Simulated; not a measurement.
# Single-point calculation, with input and output: Sr

- system: Sr (Fm-3m, 1 atom in the cell)
- method: DFT, PBEsol, plane waves, PAW, no spin polarisation

The structure derives from an entry of the Crystallography Open Database. Figures and captions count atoms from 1; the log counts them from 0 in places.

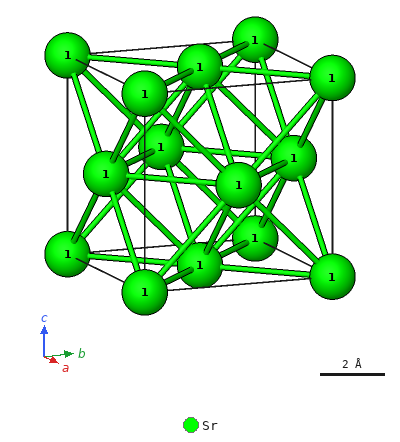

The input geometry (ball-and-stick view of the cell 4 times as large as that of the calculation, set on its symmetry axes, seen slightly off an axis; atoms are numbered from 1 in the order of the input). Near neighbours in the crystal (not all of them lie inside the picture): Sr has 12 Sr at 4.49 Å.

## The input
```yaml
crystal:
  lattice:
    - [0.0, 3.17499646, 3.17499646]
    - [3.17499646, 0.0, 3.17499646]
    - [3.17499646, 3.17499646, 0.0]
  atoms:
    - { symbol: Sr, position: [0.0, 0.0, 0.0] }
basis:
  ecutwfc: 420
  xc_grid: 1
kpoints:
  mp_grid: { grid: [10, 10, 10] }
hamiltonian:
  xc: pbesol
scf:
  occupations: { method: fermi_dirac, width: 0.025 }
output:
  forces: true
  eigenvalues: true
  stress: true
```

Run on 1 thread of an x86-64 CPU, shared host.

Run as:
```bash
dft run input.yaml --threads 1 --pin off --max-ram 1331MiB --backend cpu --events-out ev --progress --plain --runs-dir out
```

## What the program printed
```
Engine: dft, x86_64-unknown-linux-gnu
Pseudopotentials: kind: paw
Pseudopotential: Sr, paw, valence charge 10, recommended cutoff 420 eV (normal), Sr.paw
Functional definition: PBEsol
  exchange = pbesol_x
  correlation = pbesol_c
Crystal: 1 atoms, lattice volume = 64.012 Å³
Basis set: ecut = 420 eV, 1243 PW (Γ)
Bands: 9, of which v1, the nominal top of the filled ones, is band 5 counted from 1 (4 counted from 0)
Symmetry: 48 space group operations
Space group: Fm-3m (ITA 225), of the structure as read, at distance tolerance 4.0e-5 Å
k-points: 47 of 1000
Non-local potential: Sr, projectors of the file, l = 0: 3, l = 1: 2, l = 2: 2
PAW form: soft (Blöchl's): semilocal exchange-correlation on the pseudo side does not see the compensation charge
PAW frozen core: Sr, regenerated for the run's functional, and the local potential with it (the file was generated under x = pbe(κ = 0.804, μ = 0.2195149727645171), c = pbe(β = 0.06672455060314922))
PAW one-centre angular grid: Sr, 110 points (default); XC on 64 Gauss nodes
Initial density: superposition of atomic densities (neutral atoms: chi_scale 0, normalization atom), corrected by the library's trained network
Initial wavefunctions: pseudopotential atomic-orbital guess
Functional: x = pbesol(κ = 0.804, μ = 0.12345679012345678), c = pbesol(β = 0.046)
SCF iter   1: F=—  HF=-3492.133308 eV  |F-HF|=—  |Δ(HF+E_count)|=         —  Δρ=1.03e-3  dr2=2.94e-4  ethr=1.77e-3  ⟨swp⟩=7.9  Hψ=3869  notcnv=0
preconditioner: auto → Kerker (q_TF=auto, 2.002 Å⁻¹)  [metal: Δε(μ)=0.010 eV  Ē_g=3.245 eV  σ=0.025 eV  W_gap=0.10  n_scr=14 (ndim 8)  ℏωp=6.6 eV  f_vac=0.000  D(μ)=2.13/eV (n_scr^D=14)]
SCF iter   2: F=—  HF=-3492.133859 eV  |F-HF|=—  |Δ(HF+E_count)|=   5.51e-4  Δρ=4.25e-4  dr2=6.64e-5  ethr=2.94e-6  ⟨swp⟩=3.2  Hψ=1295  notcnv=0
SCF iter   3: F=—  HF=-3492.133891 eV  |F-HF|=—  |Δ(HF+E_count)|=   3.25e-5  Δρ=9.98e-5  dr2=8.27e-6  ethr=6.64e-7  ⟨swp⟩=2.0  Hψ=482  notcnv=0
SCF iter   4: F=—  HF=-3492.133888 eV  |F-HF|=—  |Δ(HF+E_count)|=   3.16e-6  Δρ=3.01e-5  dr2=1.15e-6  ethr=8.27e-8  ⟨swp⟩=2.1  Hψ=523  notcnv=0
iter 5 did not close the SCF: its close was put off for the readings that it lacked (scf_convergence_deferred on its scf_iter line)
SCF iter   5: F=-3492.133888 eV  HF=-3492.133888 eV  |F-HF|=8.79e-9  |Δ(HF+E_count)|=   3.18e-7  Δρ=4.82e-6  dr2=1.69e-8  ethr=1.15e-8  ⟨swp⟩=2.7  Hψ=621  notcnv=0
SCF iter   6: F=-3492.133888 eV  HF=-3492.133888 eV  |F-HF|=8.65e-10  |Δ(HF+E_count)|=   9.93e-9  Δρ=3.95e-6  dr2=3.96e-9  ethr=1.69e-10  ⟨swp⟩=2.8  Hψ=1649  notcnv=0
SCF 1 converged in 6 iterations: F = -3492.133888 eV  dr2 = 3.96e-9
  greatest PAW one-centre occupation: 0.988 electrons in one spin orbital (limit 2), on the Sr atom at site 0 (counted from 0), in its partial waves of l = 0
```

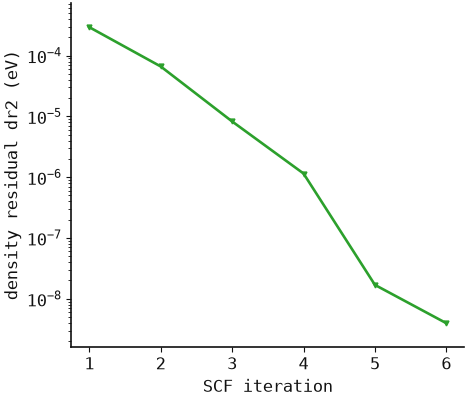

Convergence of the self-consistent field: density residual dr2 against the SCF iteration. The residual falls at every step.

```
SCF converged after 6 iterations
Free energy (F): -3492.133888 eV
Harris-Foulkes:  -3492.133888 eV  (|F-HF|=8.65e-10)
Internal energy: -3492.129691 eV  (E = F + TS)
E sigma→0 (E₀):  -3492.131790 eV
Entropy (-TS):   -0.004196 eV (-4.196 meV/atom)
Fermi energy:    4.012588 eV
--- Per-component energies (eV) ---
  E_band       = -148.771074
  E_kinetic    = 239.997993
  E_local      = -813.069811  (includes V_loc(G=0)·N_el)
  E_nonlocal   = 204.233767
  E_hartree    = 209.694847
  E_xc         = -168.717398
  E_vxc        = -157.581254  (∫ρ·V_xc dr)
  E_paw        = -2644.557278  (= ΣΔE_a)
  E_vpaw       = -41.740371  (= ΣTr[D̂ρ^β])
  E_aug_tail   = -0.000001  (compensation charges beyond the density's cutoff)
  E_ewald      = -519.846158
  E_core_change = 0.134347  (= ΣΔE_core)
  E_smearing   = -0.004196  (= −TS)
  E_closure    = 0.000000  (closes the sum)
  Σ components = -3492.133888   (vs F -3492.133888, Δ=0.00e0)
--- Forces (eV/Å), atoms counted from 1 ---
  atom   1  Sr    -0.00000000    -0.00000000    -0.00000000
  max |Σ_I F_I| component: 1.56e-31 eV/Å
--- Stress (GPa, compression-positive) ---
       -1.802115       0.000000       0.000000
        0.000000      -1.802115       0.000000
       -0.000000       0.000000      -1.802115
  P = ⅓ Tr σ = -1.8021 GPa (-18.021 kbar)
--- Band table (eV; the first three rows and the last of 47) ---
  k-point 0: bands = ["-32.8254", "-14.7418", "-14.7418", "-14.7418", "0.5922", "6.1820", "6.1820", "6.1820", "7.4288"]
  k-point 1: bands = ["-32.8248", "-14.7528", "-14.7434", "-14.7434", "0.7317", "5.9695", "6.2442", "6.2442", "7.3515"]
  k-point 2: bands = ["-32.8231", "-14.7813", "-14.7474", "-14.7474", "1.1351", "5.4846", "6.3317", "6.3317", "7.2988"]
  k-point 46: bands = ["-32.8166", "-14.8263", "-14.8063", "-14.7846", "4.0740", "4.5258", "4.6213", "6.0524", "8.5238"]
```

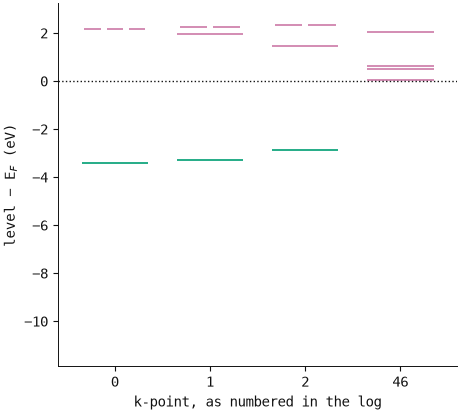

Kohn–Sham levels near the Fermi level (dotted) at the few k-points that the log prints; levels within 0.02 eV of each other stand side by side. The system is metallic on the full mesh.

## Summary

```tsv
quantity	value
outcome	converged
space group (tolerance 0.01 Å)	Fm-3m (225)
electrons treated	10
free energy	−3492.1339 eV
Fermi energy	4.013 eV
gap on the k-point mesh	none (metallic)
pressure	−1.80 GPa
largest force (length of the vector)	under 0.001 eV/Å
wall time	3.3 s
peak memory	0.32 GiB
```

Settings chosen away from the usual ones: scf.occupations.method set to fermi_dirac (from gaussian); scf.occupations.width set to 0.025 (from 0.05); basis.xc_grid set to 1.
